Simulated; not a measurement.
# Si$_{2}$NH$_{5}$O (charge +4): single-point calculation

System: Si$_{2}$NH$_{5}$O, charge +4.
Method: RKS B3LYP/STO-3G.

Some settings of this run were made unusual or wrong on purpose. The geometry comes from this level: PBE0-D4/def2-TZVP. Figures and captions count atoms from 1; the log counts them from 0 in places.

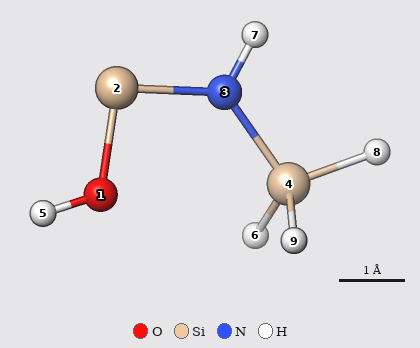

**Figure 1.** The input geometry (ball-and-stick view, seen at a tilt; atoms are numbered from 1 in the order of the input). Bond lengths as drawn: H–N 1.01 Å, H–O 0.96 Å, H–Si 1.48 to 1.49 Å, N–Si 1.72 to 1.75 Å and O–Si 1.67 Å.

### Input file
```yaml
crystal:
  periodic: [false, false, false]
  atoms:
    - {symbol: O, position_ang: [-0.217832, 1.683286, -0.904251]}
    - {symbol: Si, position_ang: [-0.351696, 0.343378, -1.885449]}
    - {symbol: N, position_ang: [-0.080737, -0.814417, -0.648800]}
    - {symbol: Si, position_ang: [0.223640, -0.538262, 1.050481]}
    - {symbol: H, position_ang: [-0.328505, 2.531528, -1.336841]}
    - {symbol: H, position_ang: [-0.909008, 0.162356, 1.703691]}
    - {symbol: H, position_ang: [-0.099326, -1.781850, -0.939623]}
    - {symbol: H, position_ang: [0.386883, -1.877209, 1.678571]}
    - {symbol: H, position_ang: [1.465180, 0.244789, 1.265121]}
basis:
  gaussian: {orbitals: STO-3G}
total_charge: 4
hamiltonian: {xc: {name: B3LYP}, pseudopotentials: {relativity: scalar}}
output: {forces: true}
```

Command:
```bash
dft run in.yaml --threads 2 --pin off --events-out ev --progress --plain --max-ram 4352MiB
```

### Log
```
Functional definition: B3LYP
  name "B3LYP"
  cite "Stephens, Devlin, Chabalowski & Frisch, J. Phys. Chem. 98, 11623 (1994) doi:10.1021/j100096a001"
  cite "Becke, Phys. Rev. A 38, 3098 (1988) doi:10.1103/PhysRevA.38.3098"
  cite "Lee, Yang & Parr, Phys. Rev. B 37, 785 (1988) doi:10.1103/PhysRevB.37.785"
  cite "Vosko, Wilk & Nusair, Can. J. Phys. 58, 1200 (1980) doi:10.1139/p80-159"
  parameter a0 = 0.2
  parameter ax = 0.72
  parameter ac = 0.81
  exchange = (1 - a0 - ax)*slater_x + ax*b88_x + a0*exact_x
  correlation = (1 - ac)*vwn_rpa_c + ac*lyp_c
399 factors; integrals over basis functions are off by at most 4.8e-5 eV
mean field evaluation 1: about -19063.7963 eV, gradient 8.7e1 eV
mean field evaluation 2: about -18910.2247 eV, gradient 2.1e2 eV
mean field evaluation 4: about -19098.5953 eV, gradient 3.0e1 eV
mean field evaluation 8: about -19101.2187 eV, gradient 1.1e1 eV
mean field evaluation 16: about -19101.7460 eV, gradient 2.0e-2 eV
mean field evaluation 32: about -19093.6709 eV, gradient 3.0e1 eV
mean field -19101.74603699 eV, -701.9762192310 hartree, gradient 6.7e-6 eV, S^2 0.000000; 3 other end points of the search recorded, 0 dependent functions left out
the calculation of the forces begins
reference -19101.74624934 eV, -701.9762270347 hartree; 22, 22 occupied and 11, 11 virtual orbitals, 399 factors
Total energy: -19101.74624934 eV, -701.9762270347 hartree
Relativity: scalar
Atom 0 at    -0.217832     1.683286    -0.904251 Å, force     0.072288    -4.120317    -0.613700 eV/Å
Atom 1 at    -0.351696     0.343378    -1.885449 Å, force    -0.523750     2.952596    -1.779008 eV/Å
Atom 2 at    -0.080737    -0.814417    -0.648800 Å, force     0.342889     0.477762     1.826588 eV/Å
Atom 3 at     0.223640    -0.538262     1.050481 Å, force     0.030783    -4.342790     1.173899 eV/Å
Atom 4 at    -0.328505     2.531528    -1.336841 Å, force    -0.522421     5.974402    -1.612170 eV/Å
Atom 5 at    -0.909008     0.162356     1.703691 Å, force    -1.928913     2.420019     1.298193 eV/Å
Atom 6 at    -0.099326    -1.781850    -0.939623 Å, force     0.024521    -4.397879    -1.060117 eV/Å
Atom 7 at     0.386883    -1.877209     1.678571 Å, force     0.195317    -1.412711     0.075644 eV/Å
Atom 8 at     1.465180     0.244789     1.265121 Å, force     2.309286     2.448918     0.690671 eV/Å
Dipole moment:    -0.056921    -0.026888    -0.377524 e Å
```

### What the run reported

- outcome: converged
- total energy: −19101.7462 eV
- SCF solution under orbital rotations: stable
- largest force (length of the vector): 6.210 eV/Å
- hardware: 2 threads of Arm Neoverse V1, 23 GiB of memory available, shared host
- wall time: 1.5 s (CPU time 2.8 s)
- peak memory: 0.09 GiB

The input was spoiled on purpose: charge. The run converged all the same; its numbers are those of the faulty input and shouldn't be used.
